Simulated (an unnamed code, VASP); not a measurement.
# HfS2 in two plane-wave programs

One calculation is typed for both programs; each brings its own data sets and cutoff. How far apart do they land?

Main program and level: unnamed code; plane waves, with VASP 6.6.1 beside it; band structure at LDA, band structure at PBE and band structure at PBE, spin-orbit coupling.

## Step 1: The structure

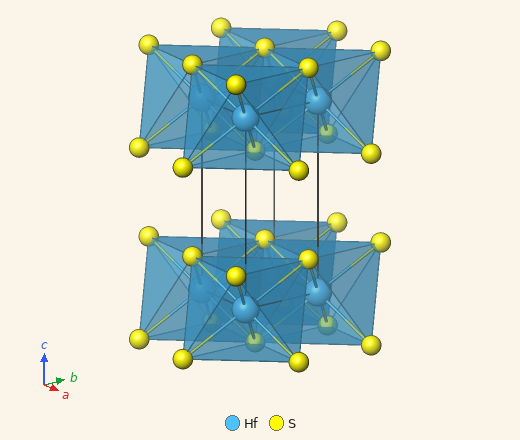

The cell as given, slightly off an axis (hafnium blue, sulfur yellow). Some periodic images of atoms are drawn too.

Coordinates:

```cif
data_structure
_symmetry_space_group_name_H-M 'P 1'
_symmetry_Int_Tables_number 1
_cell_length_a 3.6397
_cell_length_b 3.6397
_cell_length_c 6.0556
_cell_angle_alpha 90.000
_cell_angle_beta 90.000
_cell_angle_gamma 120.000
_cell_volume 69.47
loop_
_atom_site_label
_atom_site_type_symbol
_atom_site_fract_x
_atom_site_fract_y
_atom_site_fract_z
_atom_site_occupancy
Hf1 Hf 0.00000 0.00000 0.00000 1
S2 S 0.66667 0.33333 0.76395 1
S3 S 0.33333 0.66667 0.23605 1
```

## Step 2: VASP: band structure, LDA

Levels along a path test the potential and the projectors away from the mesh points.

Lines of VASP's logs that name or quote its potential files are left out.

INCAR

```
SYSTEM = HfS2
PREC = Accurate
ENCUT = 400
EDIFF = 1E-06
NELM = 100
ISMEAR = 0
SIGMA = 0.02
LREAL = .FALSE.
ALGO = Normal
GGA = CA
NBANDS = 24
LORBIT = 11
LWAVE = .FALSE.
LCHARG = .FALSE.
KPAR = 4
```

POSCAR

```
HfS2
1.0
    3.6396641800      0.0000000000      0.0000000000
   -1.8198320900      3.1520416411      0.0000000000
    0.0000000000      0.0000000000      6.0555624700
Hf S
1 2
Direct
    0.0000000000      0.0000000000      0.0000000000
    0.6666666700      0.3333333300      0.7639520500
    0.3333333300      0.6666666700      0.2360479500
```

KPOINTS

```
Automatic mesh
0
Gamma
4 4 3
0 0 0
```

KPOINTS_OPT

```
Line mode
16
Line-mode
Reciprocal
  0.00000000   0.00000000   0.00000000 GAMMA
  0.50000000   0.00000000   0.00000000 M

  0.50000000   0.00000000   0.00000000 M
  0.33333333   0.33333333   0.00000000 K

  0.33333333   0.33333333   0.00000000 K
  0.00000000   0.00000000   0.00000000 GAMMA

  0.00000000   0.00000000   0.00000000 GAMMA
  0.00000000   0.00000000   0.50000000 A

  0.00000000   0.00000000   0.50000000 A
  0.50000000   0.00000000   0.50000000 L

  0.50000000   0.00000000   0.50000000 L
  0.33333333   0.33333333   0.50000000 H

  0.33333333   0.33333333   0.50000000 H
  0.00000000   0.00000000   0.50000000 A

  0.50000000   0.00000000   0.50000000 L
  0.50000000   0.00000000   0.00000000 M

  0.33333333   0.33333333   0.00000000 K
  0.33333333   0.33333333   0.50000000 H
```

Potentials, in the order of the species: Hf_pv and S (PBE family, release 64).

Launch:

```console
> mpirun -np 4 vasp_std
```

Numbers of over 12 decimals in the logs are rounded to 6 here.

Output:

```text
[banner, memory and clock lines left out]
running    4 mpi-ranks, on    1 nodes
 distrk:  each k-point on    1 cores,    4 groups
 distr:  one band on    1 cores,    1 groups

 POSCAR found type information on POSCAR HfS
 POSCAR found :  2 types and       3 ions
|                                                                             |
|               ----> ADVICE to this user running VASP <----                  |
|                                                                             |
|     You enforced a specific xc type in the INCAR file but a different       |
|     [... a line on the potential file left out ...]
|     I HOPE YOU KNOW WHAT YOU ARE DOING!                                     |
|                                                                             |

 LDA part: xc-table for (Slater(with rela. corr.)+CA(PZ))
 , standard interpolation
 POSCAR, INCAR and KPOINTS ok, starting setup
 FFT: planning ... GRIDC
 FFT: planning ... GRID_SOFT
 FFT: planning ... GRID
 WAVECAR not read
 entering main loop
       N       E                     dE             d eps       ncg     rms          rms(c)
DAV:   1     0.716231482459E+02    0.71623E+02   -0.90134E+03   440   0.659E+02
DAV:   2    -0.222248129165E+02   -0.93848E+02   -0.90637E+02   568   0.173E+02
DAV:   3    -0.265685493401E+02   -0.43437E+01   -0.43250E+01   560   0.319E+01
DAV:   4    -0.266233655168E+02   -0.54816E-01   -0.54808E-01   536   0.422E+00
DAV:   5    -0.266244197018E+02   -0.10542E-02   -0.10542E-02   584   0.559E-01    0.500E+01
DAV:   6    -0.249230674146E+02    0.17014E+01   -0.29956E+00   512   0.739E+00    0.363E+01
DAV:   7    -0.248506471517E+02    0.72420E-01   -0.12119E+00   560   0.558E+00    0.375E+00
DAV:   8    -0.247928837913E+02    0.57763E-01   -0.22499E-01   480   0.223E+00    0.142E+00
DAV:   9    -0.247873147777E+02    0.55690E-02   -0.27911E-02   544   0.846E-01    0.643E-01
DAV:  10    -0.247876382483E+02   -0.32347E-03   -0.47664E-03   520   0.294E-01    0.401E-01
DAV:  11    -0.247876509920E+02   -0.12744E-04   -0.12499E-04   552   0.587E-02    0.101E-01
DAV:  12    -0.247876387461E+02    0.12246E-04   -0.30071E-05   536   0.278E-02    0.177E-02
DAV:  13    -0.247876392687E+02   -0.52257E-06   -0.62677E-06   536   0.101E-02
   1 F= -.24787639E+02 E0= -.24787639E+02  d E =-.111912E-32
 Start KPOINTS_OPT (optional k-point list driver)
k-point batch [1-9\144]
       N       E                     dE             ncg
DAV:   1    -0.866047275005E+03   -0.18650E+04      432
DAV:   2    -0.172123813605E+04   -0.85519E+03      552
DAV:   3    -0.176329071352E+04   -0.42053E+02      576
DAV:   4    -0.176381741758E+04   -0.52670E+00      528
DAV:   5    -0.176382771344E+04   -0.10296E-01      616
DAV:   6    -0.176382795511E+04   -0.24167E-03      544
DAV:   7    -0.176382796236E+04   -0.72478E-05      608
DAV:   8    -0.176382796256E+04   -0.20410E-06      408
[...]
k-point batch [136-144\144]
       N       E                     dE             ncg
DAV:   1    -0.909558512454E+03   -0.77811E+04      432
DAV:   2    -0.178918234082E+04   -0.87962E+03      560
DAV:   3    -0.183034589843E+04   -0.41164E+02      584
DAV:   4    -0.183081593818E+04   -0.47004E+00      544
DAV:   5    -0.183082463541E+04   -0.86972E-02      584
DAV:   6    -0.183082484840E+04   -0.21299E-03      520
DAV:   7    -0.183082485466E+04   -0.62552E-05      600
DAV:   8    -0.183082485482E+04   -0.16733E-06      384
```

From OUTCAR (step 2):

```text
ion  position               nearest neighbor table
   1  0.000  0.000  0.000-   2 2.54   3 2.54   3 2.54   2 2.54   2 2.54   3 2.54
   2  0.667  0.333  0.764-   1 2.54   1 2.54   1 2.54
   3  0.333  0.667  0.236-   1 2.54   1 2.54   1 2.54

  LATTYP: Found a hexagonal cell.
 ALAT       =     3.6396641800
 C/A-ratio  =     1.6637695596

 Subroutine GETGRP returns: Found 12 space group operations
 (whereof 12 operations were pure point group operations)

The static configuration has the point symmetry D_3d.

 Found      9 irreducible k-points:

   k-points           NKPTS =      9   k-points in BZ     NKDIM =      9   number of bands    NBANDS=     24

   dimension x,y,z NGX =    24 NGY =   24 NGZ =   40
   dimension x,y,z NGXF=    48 NGYF=   48 NGZF=   80

   ENCUT  =  400.0 eV  29.40 Ry    5.42 a.u.   5.94  5.94  9.88*2*pi/ulx,y,z

   NELECT =      22.0000    total number of electrons

 k-points in reciprocal lattice and weights: Automatic mesh
   0.00000000  0.00000000  0.00000000       0.021
   0.25000000 -0.00000000  0.00000000       0.125
   0.50000000 -0.00000000  0.00000000       0.062
   0.25000000  0.25000000  0.00000000       0.125
   0.00000000  0.00000000  0.33333333       0.042
   0.25000000 -0.00000000  0.33333333       0.125
   0.00000000  0.25000000  0.33333333       0.125
   0.50000000 -0.00000000  0.33333333       0.125
   0.25000000  0.25000000  0.33333333       0.250

 average (electrostatic) potential at core
       1 -39.3338       2 -87.5634       3 -87.5634

 E-fermi :   2.8199

 k-point     1 :       0.0000    0.0000    0.0000
  band No.  band energies     occupation
    ...
      7      -0.1119      2.00000
      8      -0.1119      2.00000
      9       2.6083      2.00000
     10       2.6547      2.00000
     11       2.6547      2.00000
     12       4.5096      0.00000
     13       4.5096      0.00000
     14       5.1737      0.00000
     15       7.9027      0.00000
     16       8.1914      0.00000
    ...

 k-point     2 :       0.2500   -0.0000    0.0000
  band No.  band energies     occupation
    ...
      7      -0.5720      2.00000
      8       0.0330      2.00000
      9       0.1746      2.00000
     10       1.6761      2.00000
     11       2.2914      2.00000
     12       4.2032      0.00000
     13       5.7660      0.00000
     14       6.0309      0.00000
     15       8.0118      0.00000
     16       8.3370      0.00000
    ...

 k-point     3 :       0.5000   -0.0000    0.0000
  band No.  band energies     occupation
    ...
      7      -0.1795      2.00000
      8       0.2035      2.00000
      9       0.2251      2.00000
     10       0.8919      2.00000
     11       1.4477      2.00000
     12       3.8394      0.00000
     13       6.5253      0.00000
     14       6.5397      0.00000
     15       8.8431      0.00000
     16       9.0710      0.00000
    ...

  Total       -1.7037565     -1.7037565     -1.3232225      0.0000000      0.0000000      0.0000000
  in kB      -39.2925628    -39.2925628    -30.5165702      0.0000000      0.0000000      0.0000000
  external PRESSURE =     -36.3672320 kB  Pullay stress =       0.0000000 kB

  energy-cutoff  :      400.00
  volume of cell :       69.47
      direct lattice vectors                 reciprocal lattice vectors
     3.639664180  0.000000000  0.000000000     0.274750623  0.158627346  0.000000000
    -1.819832090  3.152041641  0.000000000     0.000000000  0.317254692  0.000000000
     0.000000000  0.000000000  6.055562470     0.000000000  0.000000000  0.165137426

 POSITION                                       TOTAL-FORCE (eV/Angst)
 -----------------------------------------------------------------------------------
      0.00000      0.00000      0.00000         0.000000      0.000000      0.000000
      1.81983      1.05068      4.62616        -0.000000      0.000000      0.239567
     -0.00000      2.10136      1.42940         0.000000     -0.000000     -0.239567
 -----------------------------------------------------------------------------------
    total drift:                               -0.000000     -0.000000      0.000000

  FREE ENERGIE OF THE ION-ELECTRON SYSTEM (eV)
  ---------------------------------------------------
  free  energy   TOTEN  =       -24.7876392687 eV

  energy  without entropy=      -24.7876392687  energy(sigma->0) =      -24.78763927

 total charge
# of ion       s       p       d       tot
------------------------------------------
    1        0.305   6.550   1.468   8.323
    2        1.329   2.399   0.000   3.728
    3        1.329   2.399   0.000   3.728
--------------------------------------------------
tot          2.963  11.347   1.468  15.779

[... 3 further parts left out ...]
```

The run ends at a pressure of -3.64 GPa, with forces up to 0.24 eV/Å.

## Step 3: unnamed code: band structure, LDA

The unnamed code runs on its default PAW (the set named soft_2) files.

The same cell, functional (in two slightly different forms), mesh and smearing now go to the unnamed code, which takes its cutoff from its data sets.

input.yaml

```yaml
crystal:
  lattice:
    - [3.63966418, 0.0, 0.0]
    - [-1.81983209, 3.1520416411, 0.0]
    - [0.0, 0.0, 6.05556247]
  atoms:
    - { symbol: Hf, position: [0.0, 0.0, 0.0] }
    - { symbol: S, position: [0.66666667, 0.33333333, 0.76395205] }
    - { symbol: S, position: [0.33333333, 0.66666667, 0.23604795] }
hamiltonian:
  xc: lda
  pseudopotentials: { kind: paw }
kpoints:
  mp_grid: { grid: [4, 4, 3] }
  band_path:
    path:
      - [0.0, 0.0, 0.0]
      - [0.13333, 0.0, 0.0]
      - [0.3, 0.0, 0.0]
      - [0.46667, 0.0, 0.0]
      - [0.46667, 0.06667, 0.0]
      - [0.41111, 0.17778, 0.0]
      - [0.35556, 0.28889, 0.0]
      - [0.28889, 0.28889, 0.0]
      - [0.17778, 0.17778, 0.0]
      - [0.06667, 0.06667, 0.0]
      - [0.0, 0.0, 0.03333]
      - [0.0, 0.0, 0.2]
      - [0.0, 0.0, 0.36667]
      - [0.0, 0.0, 0.5]
      - [0.16667, 0.0, 0.5]
      - [0.3, 0.0, 0.5]
      - [0.46667, 0.0, 0.5]
      - [0.5, 0.0, 0.5]
      - [0.46667, 0.06667, 0.5]
      - [0.41111, 0.17778, 0.5]
      - [0.35556, 0.28889, 0.5]
      - [0.28889, 0.28889, 0.5]
      - [0.17778, 0.17778, 0.5]
      - [0.06667, 0.06667, 0.5]
      - [0.5, 0.0, 0.46667]
      - [0.5, 0.0, 0.3]
      - [0.5, 0.0, 0.13333]
      - [0.33333, 0.33333, 0.0]
      - [0.33333, 0.33333, 0.16667]
      - [0.33333, 0.33333, 0.33333]
      - [0.33333, 0.33333, 0.5]
    npoints: 1
scf:
  occupations: { method: gaussian, width: 0.02 }
  n_extra_bands: 7
output:
  forces: true
  stress: true
  eigenvalues: true
```

Launch:

```console
> dft run input.yaml --threads 2 --pin off --max-ram 4608MiB --backend cpu --events-out ev --progress --plain --runs-dir out
```

Output:

```text
scf.n_extra_bands = 7 over 19 filled bands (N_el = 38.0): the run solves 26 bands
Engine: dft, aarch64-unknown-linux-gnu
Pseudopotentials: kind: paw
Pseudopotential: Hf, paw, valence charge 26, recommended cutoff 420 eV (normal), Hf.paw
Pseudopotential: S, paw, valence charge 6, recommended cutoff 420 eV (normal), S.paw
Functional definition: SPW92
  exchange = slater_x
  correlation = pw_c
Crystal: 3 atoms, lattice volume = 69.472 Å³
Basis set: ecut = 420 eV, 1317 PW (Γ)
Bands: 26, of which v1, the nominal top of the filled ones, is band 19 counted from 1 (18 counted from 0)
Symmetry: 12 space group operations
Space group: P-3m1 (ITA 164), of the structure as read, at distance tolerance 4.1e-5 Å
k-points: 9 of 48
Non-local potential: Hf, projectors of the file, l = 0: 3, l = 1: 2, l = 2: 2, l = 3: 3
Non-local potential: S, projectors of the file, l = 0: 2, l = 1: 2, l = 2: 2
PAW form: soft (Blöchl's): semilocal exchange-correlation on the pseudo side does not see the compensation charge
PAW frozen core: Hf, regenerated for the run's functional, and the local potential with it (the file was generated under x = pbe(κ = 0.804, μ = 0.219515), c = pbe(β = 0.066725))
PAW frozen core: S, regenerated for the run's functional, and the local potential with it (the file was generated under x = pbe(κ = 0.804, μ = 0.219515), c = pbe(β = 0.066725))
PAW one-centre angular grid: Hf, 590 points (default); XC on 64 Gauss nodes
PAW one-centre angular grid: S, 110 points (default); XC on 64 Gauss nodes
Initial density: superposition of atomic densities (neutral atoms: chi_scale 0, normalization atom), corrected by the library's trained network
Initial wavefunctions: pseudopotential atomic-orbital guess
Functional: x = slater, c = lda
SCF iter   1: F=—  HF=-17220.539582 eV  |F-HF|=—  |Δ(HF+E_count)|=         —  Δρ=6.04e-3  dr2=3.93e-2  ethr=1.77e-3  ⟨swp⟩=6.2  Hψ=1041  notcnv=0
preconditioner: auto → Resta (q_TF=auto, 2.467 Å⁻¹)  ε∞=4.5  [insulator: Δε(μ)=0.992 eV  Ē_g=13.128 eV  σ=0.020 eV  W_gap=1.00  n_scr=22 (ndim 8)  ℏωp=24.4 eV  f_vac=0.109  D(μ)=0.00/eV (n_scr^D=0)  ε∞_Penn≈4.5]
SCF iter   2: F=—  HF=-17220.531764 eV  |F-HF|=—  |Δ(HF+E_count)|=   7.82e-3  Δρ=2.71e-3  dr2=2.91e-3  ethr=1.03e-4  ⟨swp⟩=3.1  Hψ=487  notcnv=0  defer=15
SCF iter   3: F=—  HF=-17220.531083 eV  |F-HF|=—  |Δ(HF+E_count)|=   6.81e-4  Δρ=1.22e-3  dr2=7.40e-4  ethr=7.67e-6  ⟨swp⟩=2.0  Hψ=283  notcnv=0  defer=15
SCF iter   4: F=—  HF=-17220.530916 eV  |F-HF|=—  |Δ(HF+E_count)|=   1.67e-4  Δρ=4.64e-4  dr2=1.63e-4  ethr=1.95e-6  ⟨swp⟩=2.7  Hψ=417  notcnv=0  defer=15
SCF iter   5: F=—  HF=-17220.530902 eV  |F-HF|=—  |Δ(HF+E_count)|=   1.44e-5  Δρ=1.01e-4  dr2=1.25e-5  ethr=4.28e-7  ⟨swp⟩=2.0  Hψ=306  notcnv=0  defer=15
SCF iter   6: F=—  HF=-17220.530912 eV  |F-HF|=—  |Δ(HF+E_count)|=   1.00e-5  Δρ=2.49e-5  dr2=6.69e-7  ethr=3.28e-8  ⟨swp⟩=2.1  Hψ=284  notcnv=0  defer=15
SCF iter   7: F=-17220.530912 eV  HF=-17220.530912 eV  |F-HF|=8.33e-9  |Δ(HF+E_count)|=   3.77e-7  Δρ=4.63e-6  dr2=1.96e-8  ethr=2.63e-10  ⟨swp⟩=9.3  Hψ=1048  notcnv=0
SCF 1 converged in 7 iterations: F = -17220.530912 eV  dr2 = 1.96e-8
  greatest PAW one-centre occupation: 0.998 electrons in one spin orbital (limit 2), on the Hf atom at site 0 (counted from 0), in its partial waves of l = 3
NSCF: frozen V_eff on 31 k-points
SCF converged after 7 iterations
Free energy (F): -17220.530912 eV
Harris-Foulkes:  -17220.530912 eV  (|F-HF|=8.33e-9)
Internal energy: -17220.530912 eV  (E = F + TS)
E sigma→0 (E₀):  -17220.530912 eV
Fermi energy:    8.723735 eV
--- Per-component energies (eV) ---
  E_band       = -240.438437
  E_kinetic    = 634.950000
  E_local      = -8486.512583  (includes V_loc(G=0)·N_el)
  E_nonlocal   = -1173.571256
  E_hartree    = 3909.764540
  E_xc         = -489.266309
  E_vxc        = -441.025755  (∫ρ·V_xc dr)
  E_paw        = -7822.354510  (= ΣΔE_a)
  E_vpaw       = 1406.193461  (= ΣTr[D̂ρ^β])
  E_aug_tail   = 0.000002  (compensation charges beyond the density's cutoff)
  E_ewald      = -3796.304433
  E_core_change = 2.763638  (= ΣΔE_core)
  E_smearing   = -0.000000  (= −TS)
  E_closure    = 0.000000  (closes the sum)
  Σ components = -17220.530912   (vs F -17220.530912, Δ=0.00e0)
--- Forces (eV/Å), atoms counted from 1 ---
  atom   1  Hf    -0.00000000     0.00000000     0.00000000
  atom   2  S      0.00000000     0.00000000     0.23520905
  atom   3  S      0.00000000    -0.00000000    -0.23520905
  max |Σ_I F_I| component: 1.18e-30 eV/Å
--- Stress (GPa, compression-positive) ---
       -3.829078       0.000000       0.000000
        0.000000      -3.829078       0.000000
        0.000000       0.000000      -2.967992
  P = ⅓ Tr σ = -3.5420 GPa (-35.420 kbar)
--- Band table (eV; the first three rows and the last of 9) ---
  k-point 0: bands = [... 15 lower, 5.4046, 8.1487, 8.1896, 8.1896, 10.0263, 10.0263, 10.6918, 13.3875, ... 3 higher]
  k-point 1: bands = [... 15 lower, 5.4239, 6.9691, 8.1205, 8.1205, 10.0036, 10.0036, 10.9201, 13.9202, ... 3 higher]
  k-point 2: bands = [... 15 lower, 5.5602, 5.6933, 7.2032, 7.8212, 9.7219, 11.2854, 11.5502, 13.5048, ... 3 higher]
  k-point 8: bands = [... 15 lower, 5.4265, 5.9562, 6.1992, 6.9549, 10.5971, 11.0437, 12.0370, 13.4422, ... 3 higher]
```

Elapsed: 1.4 s, on 2 threads of Arm Neoverse V1, shared host; peak memory 0.3 GiB.

The column dr2 measures how far the density is from self-consistency, as an energy; F and HF (Harris–Foulkes) agree once it is small.

## Step 4: Comparison

Known differences besides the PAW data sets themselves: the two LDA forms differ slightly; the data sets hold 38 valence electrons in the unnamed code (default PAW (the set named soft_2) files) and 22 in VASP; the cutoff is 420 eV in the unnamed code and 400 eV in VASP; the unnamed code makes its cores anew for this functional, VASP keeps those of its PBE data sets. Total energies have different zeros and are not compared.

Both answers:

```csv
quantity,unnamed code,VASP,difference
pressure (GPa),-3.54,-3.64,+0.09
gap over the path points (eV),0.986,1.003,-0.017
```

Forces (eV/Å; atoms numbered as in POSCAR):

```csv
atom,"unnamed code x, y, z","VASP x, y, z"
Hf1,"0.000, 0.000, 0.000","0.000, 0.000, 0.000"
S2,"0.000, 0.000, 0.235","0.000, 0.000, 0.240"
S3,"0.000, 0.000, -0.235","0.000, 0.000, -0.240"
```

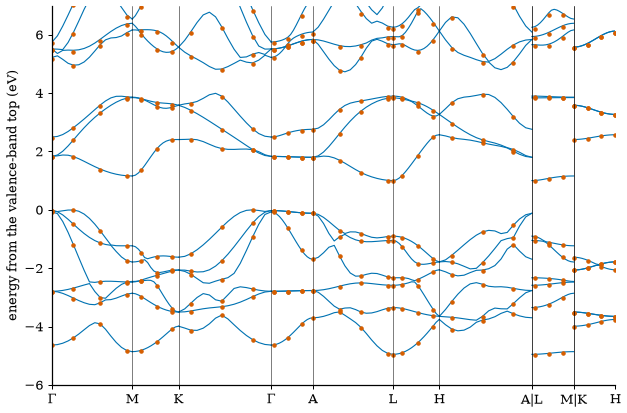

Bands from VASP (lines) and levels from the unnamed code (dots). Dots without a line are higher empty bands that the VASP plot leaves out.

Levels at points of the path, from each program's valence-band top (eV; 4 filled, then empty):

```csv
k (reciprocal lattice),unnamed code,VASP
0.000 0.000 0.000,-2.81 -0.07 -0.03 -0.03 1.81 1.81 2.48,-2.79 -0.07 -0.02 -0.02 1.83 1.83 2.50
0.133 0.000 0.000,-2.70 -1.20 -0.50 -0.01 1.81 2.38 2.80,-2.68 -1.20 -0.49 -0.01 1.82 2.40 2.82
0.300 0.000 0.000,-3.01 -2.48 -1.14 -0.72 1.38 3.31 3.57,-3.00 -2.46 -1.13 -0.72 1.40 3.32 3.59
0.467 0.000 0.000,-2.49 -2.49 -1.75 -1.24 1.15 3.81 3.85,-2.48 -2.47 -1.74 -1.23 1.17 3.83 3.87
0.467 0.067 0.000,-2.44 -2.42 -1.75 -1.49 1.36 3.78 3.79,-2.43 -2.40 -1.74 -1.48 1.38 3.80 3.80
0.411 0.178 0.000,-2.60 -2.26 -2.15 -1.61 2.08 3.53 3.66,-2.58 -2.24 -2.15 -1.59 2.10 3.55 3.68
0.356 0.289 0.000,-3.40 -2.11 -2.08 -1.63 2.39 3.50 3.61,-3.38 -2.10 -2.07 -1.61 2.40 3.52 3.63
0.289 0.289 0.000,-3.22 -2.22 -2.11 -1.52 2.40 3.39 3.64,-3.20 -2.21 -2.10 -1.50 2.42 3.41 3.66
0.178 0.178 0.000,-3.14 -2.40 -1.76 -0.60 2.08 2.75 3.88,-3.13 -2.38 -1.75 -0.60 2.10 2.76 3.90
0.067 0.067 0.000,-2.73 -0.93 -0.46 0.00 2.04 2.05 2.76,-2.71 -0.93 -0.45 0.00 2.06 2.07 2.77
```

The forces differ by 2.1 meV/Å r.m.s., which is 1.8 % of the r.m.s. force of 0.11 eV/Å (both taken over all components). Among the levels compared (up to four filled and three empty ones at each point), filled levels agree within 24 meV and empty ones within 27 meV. The unnamed code's pressure holds a Pulay correction of 0.02 GPa; VASP's holds none.

(Continued in part 2 of 2.)

[Lines on the potential files, build, host, timing and source positions are cut from VASP's logs without a mark.]

[Logs are printed without paths, hosts, clocks, repeated set-up lines and the standing remarks that a program may print on its own settings, such as how far it seeks lower states.]

[Hosts, paths, dates, database ids (printed as entryN), source tags and the programs' standing remarks are cut or masked in the printed files.]
